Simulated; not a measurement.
**Single-point calculation of LaCl**

System: LaCl (R-3m, 4 atoms in the cell).
Method: DFT PBEsol, scalar-relativistic, plane waves, PAW, no spin polarisation.

The structure derives from an entry of the Crystallography Open Database. It belongs to a series of runs on one base structure; here: states of the whole zone by energy, transport at constant relaxation time.

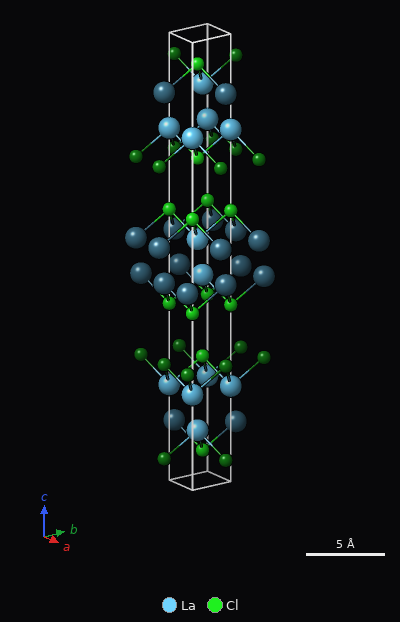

Figure 1. The structure as given in the input (ball-and-stick view of the cell 3 times as large as that of the calculation, set on its symmetry axes, seen slightly off an axis; neighbours outside the cell are drawn fainter). Near neighbours in the crystal (not all of them lie inside the picture): La has 3 Cl at 2.87 Å; Cl has 3 La at 2.87 Å.

Input file:
```yaml
crystal:
  lattice:
    - [1.9940485944, 1.1512644928, 9.7344690285]
    - [-1.9940485944, 1.1512644928, 9.7344690285]
    - [0.0, -2.3025289855, 9.7344690285]
  atoms:
    - { symbol: La, position: [0.2133671762, 0.2133671762, 0.2133671762] }
    - { symbol: La, position: [0.7866328238, 0.7866328238, 0.7866328238] }
    - { symbol: Cl, position: [0.394848471, 0.394848471, 0.394848471] }
    - { symbol: Cl, position: [0.605151529, 0.605151529, 0.605151529] }
basis:
  ecutwfc: 420
  ecutrho_ratio: 4
kpoints:
  mp_grid: { grid: [10, 10, 10] }
hamiltonian:
  xc: pbesol
scf:
  occupations: { method: gaussian, width: 0.05 }
output:
  forces: true
  stress: true
  eigenvalues: true
  states_by_energy: { minimum_broadening: 0.05 }
```

Run on 4 threads of Intel Xeon @ 2.50GHz (Skylake/Cascade Lake), 189 GiB of memory available, shared host.

Run as:
```bash
dft run input.yaml --threads 4 --pin off --max-ram 9216MiB --backend cpu --events-out ev --progress --plain --runs-dir out
```

Log:
```
basis.fft_grid_basis auto: the FFT boxes are laid along the combinations [[1, 0, -1], [0, 1, -1], [0, 0, 1]] of the cell's own vectors, 3.988, 3.988 and 10.003 Å long. The dense box has 27×27×72 points. Along the cell's own vectors, as sized, it would have 72×72×72, 7.11 times as many. Of the 12 symmetry operations that the crystal satisfies within crystal.symmetry.tolerance (time reversal apart; of a slab, those that keep its plane) the dense box along the cell's own vectors carries 12, and the one as laid loses 8 of those. basis.fft_grid_basis: typed keeps the cell's own vectors: state it where this run's energies or levels are differenced outside the engine with another run's, or held beside a run that keeps those vectors.
Engine: dft, x86_64-unknown-linux-gnu
Pseudopotentials: kind: paw
Pseudopotential: La, paw, valence charge 11, recommended cutoff 420 eV (normal), La.paw
Pseudopotential: Cl, paw, valence charge 7, recommended cutoff 420 eV (normal), Cl.paw
Functional definition: PBEsol
  exchange = pbesol_x
  correlation = pbesol_c
Crystal: 4 atoms, lattice volume = 134.083 Å³
Basis set: ecut = 420 eV, 2637 PW (Γ), FFT grids on a1−a3, a2−a3, a3, exchange–correlation on 54×54×144 points (8 copies of the dense FFT grid, shifted against one another)
Bands: 22, of which v1, the nominal top of the filled ones, is band 18 counted from 1 (17 counted from 0)
Symmetry: 12 space group operations
Space group: R-3m (ITA 166), of the structure as read, at distance tolerance 5.1e-5 Å
k-points: 116 of 1000
Non-local potential: La, projectors of the file, l = 0: 3, l = 1: 2, l = 2: 2, l = 3: 3
Non-local potential: Cl, projectors of the file, l = 0: 2, l = 1: 2, l = 2: 2
PAW form: soft (Blöchl's): semilocal exchange-correlation on the pseudo side does not see the compensation charge
PAW frozen core: La, regenerated for the run's functional, and the local potential with it (the file was generated under x = pbe(κ = 0.804, μ = 0.2195149727645171), c = pbe(β = 0.06672455060314922))
PAW frozen core: Cl, regenerated for the run's functional, and the local potential with it (the file was generated under x = pbe(κ = 0.804, μ = 0.2195149727645171), c = pbe(β = 0.06672455060314922))
PAW one-centre angular grid: La, 590 points (default); XC on 64 Gauss nodes
PAW one-centre angular grid: Cl, 110 points (default); XC on 64 Gauss nodes
Initial density: superposition of atomic densities (neutral atoms: chi_scale 0, normalization atom), corrected by the library's trained network
Initial wavefunctions: pseudopotential atomic-orbital guess
Functional: x = pbesol(κ = 0.804, μ = 0.12345679012345678), c = pbesol(β = 0.046)
SCF iter   1: F=—  HF=-14449.787054 eV  |F-HF|=—  |Δ(HF+E_count)|=         —  Δρ=5.89e-3  dr2=2.88e-2  ethr=1.77e-3  ⟨swp⟩=6.5  Hψ=12766  notcnv=0
preconditioner: auto → LDOS  [metal: Δε(μ)=0.029 eV  Ē_g=11.190 eV  σ=0.050 eV  W_gap=0.31  n_scr=30 (ndim 8)  ℏωp=18.1 eV  f_vac=0.117  D(μ)=7.03/eV (n_scr^D=56)  β→1.0]
SCF iter   2: F=—  HF=-14449.790847 eV  |F-HF|=—  |Δ(HF+E_count)|=   3.79e-3  Δρ=1.83e-3  dr2=6.83e-3  ethr=8.01e-5  ⟨swp⟩=2.4  Hψ=5890  notcnv=0
SCF iter   3: F=—  HF=-14449.789497 eV  |F-HF|=—  |Δ(HF+E_count)|=   1.35e-3  Δρ=7.76e-4  dr2=1.17e-3  ethr=1.90e-5  ⟨swp⟩=2.1  Hψ=4744  notcnv=0
SCF iter   4: F=—  HF=-14449.789225 eV  |F-HF|=—  |Δ(HF+E_count)|=   2.72e-4  Δρ=2.35e-4  dr2=8.78e-5  ethr=3.26e-6  ⟨swp⟩=2.4  Hψ=4498  notcnv=0
SCF iter   5: F=—  HF=-14449.789206 eV  |F-HF|=—  |Δ(HF+E_count)|=   1.90e-5  Δρ=8.10e-5  dr2=1.36e-5  ethr=2.44e-7  ⟨swp⟩=2.0  Hψ=4324  notcnv=0
SCF iter   6: F=—  HF=-14449.789204 eV  |F-HF|=—  |Δ(HF+E_count)|=   2.47e-6  Δρ=2.07e-5  dr2=1.50e-6  ethr=3.78e-8  ⟨swp⟩=2.0  Hψ=3670  notcnv=0
SCF iter   7: F=—  HF=-14449.789204 eV  |F-HF|=—  |Δ(HF+E_count)|=   1.28e-7  Δρ=7.30e-6  dr2=3.75e-7  ethr=4.17e-9  ⟨swp⟩=2.2  Hψ=3891  notcnv=0
SCF iter   8: F=-14449.789204 eV  HF=-14449.789204 eV  |F-HF|=1.95e-8  |Δ(HF+E_count)|=   3.97e-8  Δρ=2.30e-6  dr2=2.71e-8  ethr=2.78e-10  ⟨swp⟩=8.7  Hψ=11725  notcnv=0
SCF 1 converged in 8 iterations: F = -14449.789204 eV  dr2 = 2.71e-8
  greatest PAW one-centre occupation: 0.972 electrons in one spin orbital (limit 2), on the La atom at site 1 (counted from 0), in its partial waves of l = 0
NSCF: frozen V_eff on 8 k-points
SCF converged after 8 iterations
Free energy (F): -14449.789204 eV
Harris-Foulkes:  -14449.789204 eV  (|F-HF|=1.95e-8)
Internal energy: -14449.780272 eV  (E = F + TS)
E sigma→0 (E₀):  -14449.784738 eV
Entropy (-TS):   -0.008931 eV (-2.233 meV/atom)
Fermi energy:    7.578490 eV
--- Per-component energies (eV) ---
  E_band       = -188.843548
  E_kinetic    = 707.533594
  E_local      = -1645.100406  (includes V_loc(G=0)·N_el)
  E_nonlocal   = 252.707131
  E_hartree    = 578.848641
  E_xc         = -488.103599
  E_vxc        = -536.499012  (∫ρ·V_xc dr)
  E_paw        = -11941.583450  (= ΣΔE_a)
  E_vpaw       = -125.179776  (= ΣTr[D̂ρ^β])
  E_aug_tail   = 0.000186  (compensation charges beyond the density's cutoff)
  E_ewald      = -1914.578253
  E_core_change = 0.495883  (= ΣΔE_core)
  E_smearing   = -0.008931  (= −TS)
  E_closure    = -0.000000  (closes the sum)
  Σ components = -14449.789204   (vs F -14449.789204, Δ=0.00e0)
--- Forces (eV/Å), atoms counted from 1 ---
  atom   1  La     0.00000000    -0.00000000    -0.00377651
  atom   2  La     0.00000000     0.00000000     0.00377651
  atom   3  Cl     0.00000000     0.00000000     0.00066487
  atom   4  Cl     0.00000000    -0.00000000    -0.00066487
  max |Σ_I F_I| component: 1.08e-18 eV/Å
--- Stress (GPa, compression-positive) ---
       -0.136054       0.000000       0.000000
        0.000000      -0.136054       0.000000
        0.000000       0.000000      -0.132153
  P = ⅓ Tr σ = -0.1348 GPa (-1.348 kbar)
--- Band table (eV; the first three rows and the last of 116) ---
  k-point 0: bands = ["-25.5199", "-25.3564", "-10.3761", "-9.9605", "-8.9405", "-8.9405", "-8.7548", "-8.7548", "-8.2986", "-7.7743", "2.0039", "2.5008", "2.7864", "2.7864", "2.8650", "2.8650", "6.4657", "6.8017", "8.4744", "8.4744", "8.7041", "8.7041"]
  k-point 1: bands = ["-25.5098", "-25.3532", "-10.3317", "-9.9939", "-9.0006", "-8.9645", "-8.9091", "-8.7641", "-8.1606", "-7.8156", "2.0767", "2.5244", "2.7237", "2.7627", "2.7812", "2.8641", "6.6405", "6.8291", "8.0613", "8.4933", "8.7214", "8.7532"]
  k-point 2: bands = ["-25.4821", "-25.3454", "-10.2247", "-10.0705", "-9.3539", "-9.0240", "-8.8891", "-8.7907", "-8.0526", "-7.8962", "2.1819", "2.4689", "2.5627", "2.7217", "2.7684", "2.8515", "6.8384", "7.0004", "7.6052", "8.5753", "8.7846", "8.8504"]
  k-point 115: bands = ["-25.5199", "-25.3564", "-10.3603", "-9.9859", "-8.9405", "-8.9405", "-8.7548", "-8.7548", "-8.2637", "-7.8001", "2.1000", "2.3820", "2.8131", "2.8131", "2.8378", "2.8378", "6.6480", "6.7035", "8.4677", "8.4677", "8.7058", "8.7058"]
```

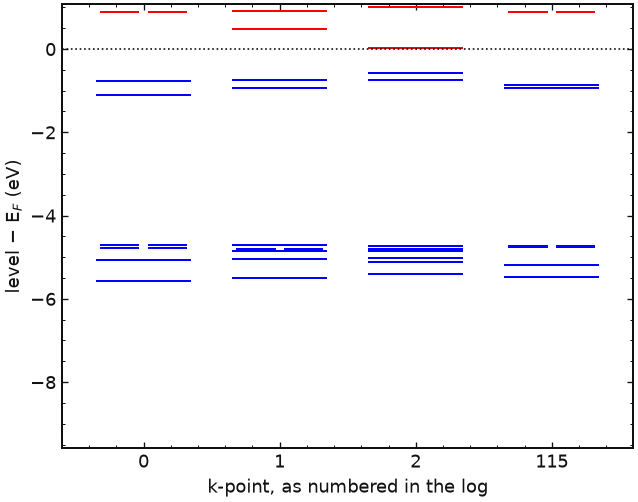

Figure 2. Kohn–Sham levels near the Fermi level (dotted) at the few k-points that the log prints; levels within 0.02 eV of each other stand side by side. The system is metallic on the full mesh.

Results in brief:

```csv
quantity,value
outcome,converged
space group (tolerance 0.01 Å),R-3m (166)
electrons treated,36
free energy,−14449.7892 eV
Fermi energy,7.578 eV
gap on the k-point mesh,none (metallic)
pressure,−0.13 GPa
largest force (length of the vector),0.004 eV/Å
wall time,13 min (CPU time 34 min)
peak memory,1.5 GiB
```
